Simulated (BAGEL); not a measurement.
# C2H3ClO (acetyl chloride) at HF/cc-pVDZ (density fitting with cc-pvqz-jkfit)

What is the vertical singlet–triplet gap of C2H3ClO (acetyl chloride) at HF/cc-pVDZ (density fitting with cc-pvqz-jkfit)? 

Program for the calculation: BAGEL 1.2.2.

13 further runs of the same task are left out: 1 that didn't finish, 12 set aside as unsound or not needed.

**What was measured.**

From NIST CCCBDB, for the gas: dipole moment 2.72 D.

How close the calculation comes is told below.

## 1. The system as given

C2H3ClO has 7 atoms, charge 0, and is taken as a singlet. SMILES: `CC(=O)Cl`. The coordinates come from a PBE0-D4/def2-TZVP relaxation.

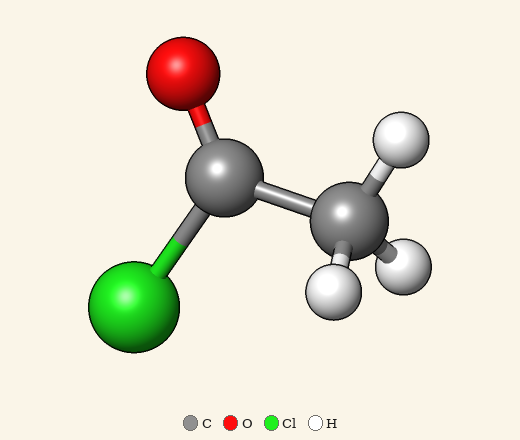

The structure, seen from a chosen angle (carbon grey, oxygen red, chlorine green, hydrogen white).

## 2. A single-point energy at HF/cc-pVDZ (density fitting with cc-pvqz-jkfit)

input.json reads:

```json
{ "bagel": [

{
  "title": "molecule",
  "basis": "cc-pvdz.json",
  "df_basis": "cc-pvqz-jkfit",
  "angstrom": true,
  "geometry": [
    { "atom": "C", "xyz": [       0.144710,       0.666770,       0.108700 ] },
    { "atom": "C", "xyz": [       0.017280,      -0.815930,       0.021550 ] },
    { "atom": "O", "xyz": [       0.681540,      -1.630880,       0.555040 ] },
    { "atom": "Cl", "xyz": [      -1.337090,      -1.306820,      -1.047030 ] },
    { "atom": "H", "xyz": [       0.973300,       0.921250,       0.767410 ] },
    { "atom": "H", "xyz": [      -0.788440,       1.089970,       0.484050 ] },
    { "atom": "H", "xyz": [       0.308710,       1.075650,      -0.889730 ] }
  ]
},

{
  "title": "hf"
},

{
  "title": "print",
  "file": "orbitals.molden",
  "orbitals": true
}

]}
```

The basis set cc-pVDZ is read from a file made from the Basis Set Exchange's data (not shown).

Run with:

```sh
$ BAGEL_NUM_THREADS=1 BAGEL input.json > input.out
```

Standard output:

```text
* using 1 threads per process

  ===============================================================
  ===============================================================

  *** Geometry ***

  { "atom" : "C", "xyz" : [      0.273462,      1.260013,      0.205413 ] },
  { "atom" : "C", "xyz" : [      0.032654,     -1.541884,      0.040724 ] },
  { "atom" : "O", "xyz" : [      1.287924,     -3.081917,      1.048874 ] },
  { "atom" : "Cl", "xyz" : [     -2.526734,     -2.469532,     -1.978600 ] },
  { "atom" : "H", "xyz" : [      1.839270,      1.740910,      1.450195 ] },
  { "atom" : "H", "xyz" : [     -1.489936,      2.059745,      0.914722 ] },
  { "atom" : "H", "xyz" : [      0.583377,      2.032684,     -1.681346 ] },

  Number of auxiliary basis functions:      619

  Since a DF basis is specified, we compute 2- and 3-index integrals:
    o Being stored without compression. Storage requirement is 0.028 GB

  Number of basis functions:       75
  Number of electrons      :       40

    * METHOD: MOLECULE                             0.39

  *** RHF ***

  === Nuclear Repulsion ===
   149.6582247003

      * DIIS with orbital gradients will be used.

  === RHF iteration (cc-pvdz.json) ===
      0       -611.66978797          0.01711440           0.08
      1       -611.77209001          0.01380620           0.07
      2       -611.86299836          0.00208897           0.07
      3       -611.86604695          0.00072523           0.07
      4       -611.86652087          0.00020610           0.10
      5       -611.86660733          0.00008677           0.09
      6       -611.86662263          0.00002929           0.09
      7       -611.86662393          0.00000782           0.09
      8       -611.86662398          0.00000232           0.09
      9       -611.86662398          0.00000085           0.09
     10       -611.86662398          0.00000025           0.09
     11       -611.86662398          0.00000010           0.09
     12       -611.86662398          0.00000003           0.08
     13       -611.86662398          0.00000001           0.08
     14       -611.86662398          0.00000000           0.09
    * SCF iteration converged.

    * Permanent dipole moment:
           (   -0.018963,    -1.199391,    -0.003722) a.u.

    * METHOD: HF                                   1.41

    * METHOD: PRINT                                0.01

  ===============================================================
```

It took 2.1 s on 1 thread of Arm Neoverse V2, shared host; peak memory 0.11 GiB.

## 3. The triplet

hf.json reads:

```json
{ "bagel" : [

{
  "title" : "molecule",
  "basis" : "cc-pvdz.json",
  "df_basis" : "cc-pvqz-jkfit",
  "angstrom" : true,
  "geometry" : [
    { "atom" : "C", "xyz" : [    0.144710,    0.666770,    0.108700 ] },
    { "atom" : "C", "xyz" : [    0.017280,   -0.815930,    0.021550 ] },
    { "atom" : "O", "xyz" : [    0.681540,   -1.630880,    0.555040 ] },
    { "atom" : "Cl", "xyz" : [   -1.337090,   -1.306820,   -1.047030 ] },
    { "atom" : "H", "xyz" : [    0.973300,    0.921250,    0.767410 ] },
    { "atom" : "H", "xyz" : [   -0.788440,    1.089970,    0.484050 ] },
    { "atom" : "H", "xyz" : [    0.308710,    1.075650,   -0.889730 ] }
  ]
},
{
  "title" : "uhf",
  "nopen" : 2
},
{
  "title" : "print",
  "file" : "orbitals.molden",
  "orbitals" : true
}

]}
```

The basis set cc-pVDZ is read from a file made from the Basis Set Exchange's data (not shown).

Run with:

```sh
$ BAGEL_NUM_THREADS=1 BAGEL hf.json > hf.out
```

Standard output:

```text
* using 1 threads per process

  ===============================================================
  ===============================================================

  *** Geometry ***

  { "atom" : "C", "xyz" : [      0.273462,      1.260013,      0.205413 ] },
  { "atom" : "C", "xyz" : [      0.032654,     -1.541884,      0.040724 ] },
  { "atom" : "O", "xyz" : [      1.287924,     -3.081917,      1.048874 ] },
  { "atom" : "Cl", "xyz" : [     -2.526734,     -2.469532,     -1.978600 ] },
  { "atom" : "H", "xyz" : [      1.839270,      1.740910,      1.450195 ] },
  { "atom" : "H", "xyz" : [     -1.489936,      2.059745,      0.914722 ] },
  { "atom" : "H", "xyz" : [      0.583377,      2.032684,     -1.681346 ] },

  Number of auxiliary basis functions:      619

  Since a DF basis is specified, we compute 2- and 3-index integrals:
    o Being stored without compression. Storage requirement is 0.028 GB

  Number of basis functions:       75
  Number of electrons      :       40

    * METHOD: MOLECULE                             0.40

  *** Open-shell HF ***

  === Nuclear Repulsion ===
   149.6582247003

      * DIIS with orbital gradients will be used.

  === UHF iteration (cc-pvdz.json) ===
      0       -611.39112734          0.03160833           0.17
      1       -611.47805622          0.03123209           0.20
      2       -611.53108572          0.02410575           0.19
      3       -611.65730676          0.00447753           0.19
      4       -611.67676283          0.00413797           0.18
      5       -611.68341769          0.00411791           0.18
      6       -611.69964653          0.00374596           0.18
      7       -611.71874412          0.00402332           0.18
      8       -611.72257961          0.00090539           0.18
      9       -611.72239689          0.00107279           0.18
     10       -611.72305187          0.00019432           0.18
     11       -611.72310872          0.00013171           0.17
     12       -611.72313642          0.00008384           0.16
     13       -611.72314830          0.00003296           0.16
     14       -611.72314883          0.00001496           0.18
     15       -611.72314926          0.00000694           0.18
     16       -611.72314958          0.00000325           0.17
     17       -611.72314966          0.00000217           0.17
     18       -611.72314971          0.00000159           0.17
     19       -611.72314973          0.00000096           0.16
     20       -611.72314974          0.00000062           0.18
     21       -611.72314974          0.00000040           0.18
     22       -611.72314974          0.00000025           0.17
     23       -611.72314974          0.00000012           0.17
     24       -611.72314974          0.00000009           0.17
     25       -611.72314974          0.00000007           0.17
     26       -611.72314974          0.00000006           0.16
     27       -611.72314974          0.00000005           0.16
     28       -611.72314974          0.00000004           0.15
     29       -611.72314974          0.00000003           0.16
     30       -611.72314974          0.00000002           0.16
     31       -611.72314974          0.00000001           0.16
     32       -611.72314974          0.00000001           0.17
    * SCF iteration converged.

    * S^2 (UHF) is 2.0203

    * Permanent dipole moment:
           (   -0.269248,    -0.629664,    -0.207482) a.u.

    * METHOD: UHF                                  5.86

    * METHOD: PRINT                                0.01

  ===============================================================
```

Run time: 6.6 s. Hardware: 1 thread of Arm Neoverse V2, shared host; peak memory 0.11 GiB.

## 4. Outcome

At HF/cc-pVDZ (density fitting with cc-pvqz-jkfit):

| quantity | value |
| --- | --- |
| singlet: total energy | -611.86662 Eh |
| singlet: dipole moment | 3.05 D |
| singlet: HOMO energy | -12.24 eV |
| singlet: LUMO energy | 3.68 eV |
| singlet: HOMO–LUMO gap | 15.92 eV |
| triplet: total energy | -611.72315 Eh |
| triplet: dipole moment | 1.82 D |
| triplet: ⟨S²⟩ | 2.020 |
| vertical energy of the triplet above the singlet | 3.904 eV |

What this shows: At this shape the triplet lies 3.90 eV (90 kcal/mol) above the singlet. At HF/cc-pVDZ: Experiment gives 2.72 D for the dipole moment (NIST CCCBDB), so the computed value is 0.33 D (12 %) too high.
